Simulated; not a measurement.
# Single-point calculation, with input and output: TiB

TiB (F-43m, 2 atoms in the cell), computed with DFT revPBE + D3(BJ), scalar-relativistic, plane waves, PAW, no spin polarisation.

The structure derives from an entry of the Crystallography Open Database. It belongs to a series of runs on one base structure; here: volume 10.387 Å³/atom. Figures and captions count atoms from 1; the log counts them from 0 in places.

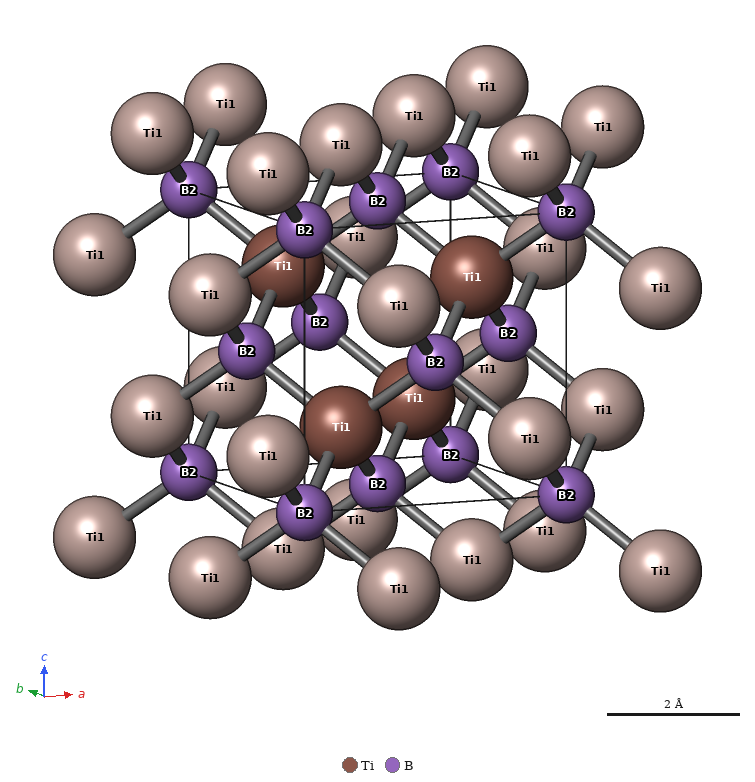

**Figure 1.** The input geometry (ball-and-stick view of the cell 4 times as large as that of the calculation, set on its symmetry axes, seen slightly off an axis; neighbours outside the cell are drawn fainter; atoms are numbered from 1 in the order of the input). An atom can appear more than once, as a periodic image. Near neighbours in the periodic cell (some may lie outside the picture): Ti has 4 B at 1.89 Å; B has 4 Ti at 1.89 Å.

### Input
```yaml
crystal:
  lattice:
    - [0.0, 2.1818870959, 2.1818870959]
    - [2.1818870959, 0.0, 2.1818870959]
    - [2.1818870959, 2.1818870959, 0.0]
  atoms:
    - { symbol: Ti, position: [0.75, 0.75, 0.75] }
    - { symbol: B, position: [0.0, 0.0, 0.0] }
basis:
  ecutwfc: 420
  ecutrho_ratio: 4
kpoints:
  mp_grid: { grid: [10, 10, 10] }
hamiltonian:
  xc: revpbe
  dispersion: d3bj
scf:
  occupations: { method: gaussian, width: 0.05 }
output:
  forces: true
  stress: true
  eigenvalues: true
```

Run on 4 threads of Arm Neoverse V1, 24 GiB of memory available, shared host.

Launched with:
```bash
dft run input.yaml --threads 4 --pin off --max-ram 8192MiB --backend cpu --events-out ev --progress --plain --runs-dir out
```

### The program's output
```
Engine: dft, aarch64-unknown-linux-gnu
Pseudopotentials: kind: paw
Pseudopotential: Ti, paw, valence charge 12, recommended cutoff 420 eV (normal), Ti.paw
Pseudopotential: B, paw, valence charge 3, recommended cutoff 420 eV (normal), B.paw
Functional definition: revPBE
  parameter kappa = 1.245
  parameter beta = 0.06672455060314922
  exchange = pbe_x(kappa = kappa, mu = beta*pi^2/3)
  correlation = pbe_c(beta = beta)
Crystal: 2 atoms, lattice volume = 20.774 Å³
Basis set: ecut = 420 eV, 411 PW (Γ), exchange–correlation on 48×48×48 points (8 copies of the dense FFT grid, shifted against one another)
Bands: 12, of which v1, the nominal top of the filled ones, is band 8 counted from 1 (7 counted from 0)
Symmetry: 24 space group operations
Space group: F-43m (ITA 216), of the structure as read, at distance tolerance 2.7e-5 Å
k-points: 47 of 1000 (time reversal used)
Non-local potential: Ti, projectors of the file, l = 0: 3, l = 1: 2, l = 2: 3, l = 3: 1
Non-local potential: B, projectors of the file, l = 0: 2, l = 1: 2, l = 2: 1
PAW form: soft (Blöchl's): semilocal exchange-correlation on the pseudo side does not see the compensation charge
PAW frozen core: Ti, regenerated for the run's functional, and the local potential with it (the file was generated under x = pbe(κ = 0.804, μ = 0.2195149727645171), c = pbe(β = 0.06672455060314922))
PAW frozen core: B, regenerated for the run's functional, and the local potential with it (the file was generated under x = pbe(κ = 0.804, μ = 0.2195149727645171), c = pbe(β = 0.06672455060314922))
PAW one-centre angular grid: Ti, 590 points (default); XC on 64 Gauss nodes
PAW one-centre angular grid: B, 110 points (default); XC on 64 Gauss nodes
Initial density: superposition of atomic densities (neutral atoms: chi_scale 0, normalization atom), corrected by the library's trained network
Initial wavefunctions: pseudopotential atomic-orbital guess
Functional: x = revpbe(κ = 1.245, μ = 0.2195149727645171), c = pbe(β = 0.06672455060314922)
SCF iter   1: F=—  HF=-2658.082414 eV  |F-HF|=—  |Δ(HF+E_count)|=         —  Δρ=9.71e-3  dr2=2.12e-2  ethr=1.77e-3  ⟨swp⟩=4.6  Hψ=2767  notcnv=0
preconditioner: auto → none  [insulator: Δε(μ)=0.112 eV  Ē_g=7.349 eV  σ=0.050 eV  W_gap=0.84  n_scr=8 (ndim 8)  ℏωp=21.6 eV  f_vac=0.000  D(μ)=0.25/eV (n_scr^D=0)  ε∞_Penn≈9.6]
SCF iter   2: F=—  HF=-2658.078667 eV  |F-HF|=—  |Δ(HF+E_count)|=   3.75e-3  Δρ=3.46e-3  dr2=2.47e-3  ethr=1.41e-4  ⟨swp⟩=2.0  Hψ=1121  notcnv=0  defer=19
SCF iter   3: F=—  HF=-2658.078456 eV  |F-HF|=—  |Δ(HF+E_count)|=   2.10e-4  Δρ=4.34e-4  dr2=2.73e-5  ethr=1.65e-5  ⟨swp⟩=2.1  Hψ=671  notcnv=0  defer=19
SCF iter   4: F=—  HF=-2658.078475 eV  |F-HF|=—  |Δ(HF+E_count)|=   1.86e-5  Δρ=5.43e-5  dr2=3.46e-7  ethr=1.82e-7  ⟨swp⟩=2.1  Hψ=728  notcnv=0  defer=19
iter 5 did not close the SCF: its close was put off for the readings that it lacked (scf_convergence_deferred on its scf_iter line)
SCF iter   5: F=-2658.078475 eV  HF=-2658.078475 eV  |F-HF|=3.23e-9  |Δ(HF+E_count)|=   2.46e-7  Δρ=5.58e-6  dr2=2.04e-9  ethr=2.31e-9  ⟨swp⟩=2.2  Hψ=790  notcnv=0  defer=19
SCF iter   6: F=-2658.078475 eV  HF=-2658.078475 eV  |F-HF|=3.32e-11  |Δ(HF+E_count)|=   3.94e-9  Δρ=7.03e-7  dr2=6.76e-11  ethr=1.36e-11  ⟨swp⟩=2.8  Hψ=1977  notcnv=0
SCF 1 converged in 6 iterations: F = -2658.078475 eV  dr2 = 6.76e-11
  greatest PAW one-centre occupation: 0.999 electrons in one spin orbital (limit 2), on the Ti atom at site 0 (counted from 0), in its partial waves of l = 0
SCF converged after 6 iterations
Free energy (F): -2658.078475 eV
Harris-Foulkes:  -2658.078475 eV  (|F-HF|=3.32e-11)
Internal energy: -2658.078042 eV  (E = F + TS)
E sigma→0 (E₀):  -2658.078259 eV
Entropy (-TS):   -0.000433 eV (-0.216 meV/atom)
Fermi energy:    13.465159 eV
--- Per-component energies (eV) ---
  E_band       = -116.407536
  E_kinetic    = 336.010862
  E_local      = -860.360155  (includes V_loc(G=0)·N_el)
  E_nonlocal   = 23.956297
  E_hartree    = 363.332904
  E_xc         = -133.632483
  E_vxc        = -165.258529  (∫ρ·V_xc dr)
  E_paw        = -1132.844972  (= ΣΔE_a)
  E_vpaw       = -177.421697  (= ΣTr[D̂ρ^β])
  E_aug_tail   = 0.000106  (compensation charges beyond the density's cutoff)
  E_ewald      = -1252.648017
  E_disp       = -1.845884  (pairwise vdW)
  E_core_change = -0.046700  (= ΣΔE_core)
  E_smearing   = -0.000433  (= −TS)
  E_closure    = -0.000000  (closes the sum)
  Σ components = -2658.078475   (vs F -2658.078475, Δ=0.00e0)
--- Forces (eV/Å), atoms counted from 1 ---
  atom   1  Ti     0.00000000    -0.00000000    -0.00000000
  atom   2  B     -0.00000000     0.00000000     0.00000000
  max |Σ_I F_I| component: 7.22e-16 eV/Å
--- Stress (GPa, compression-positive) ---
       65.128608       0.000000      -0.000000
       -0.000000      65.128608      -0.000000
       -0.000000      -0.000000      65.128608
  P = ⅓ Tr σ = 65.1286 GPa (651.286 kbar)
--- Band table (eV; the first three rows and the last of 47) ---
  k-point 0: bands = ["-41.6472", "-17.7975", "-17.7975", "-17.7975", "4.7268", "11.8320", "11.8320", "11.8320", "16.5474", "16.5474", "24.6756", "25.2178"]
  k-point 1: bands = ["-41.6402", "-17.8502", "-17.8052", "-17.8052", "4.9719", "11.7039", "11.9382", "11.9382", "16.4562", "16.4562", "24.5201", "25.1770"]
  k-point 2: bands = ["-41.6220", "-17.9863", "-17.8253", "-17.8253", "5.6545", "11.3997", "12.1844", "12.1844", "16.3431", "16.3431", "23.0262", "24.9296"]
  k-point 46: bands = ["-41.5499", "-18.1954", "-18.1003", "-18.0113", "9.0736", "10.2957", "13.5193", "13.7951", "15.2869", "16.9652", "18.7226", "19.9208"]
```

### Key numbers

- outcome: converged
- space group (tolerance 0.01 Å): F-43m (216)
- electrons treated: 15
- free energy: −2658.0785 eV
- dispersion energy: −1.8459 eV
- Fermi energy: 13.465 eV
- gap on the k-point mesh: none (metallic)
- pressure: 65.13 GPa
- largest force (length of the vector): under 0.001 eV/Å
- wall time: 0.56 s (CPU time 1.6 s)
- peak memory: 0.29 GiB

The cell is under a pressure of 65 GPa at this level, so it is not at its equilibrium volume.
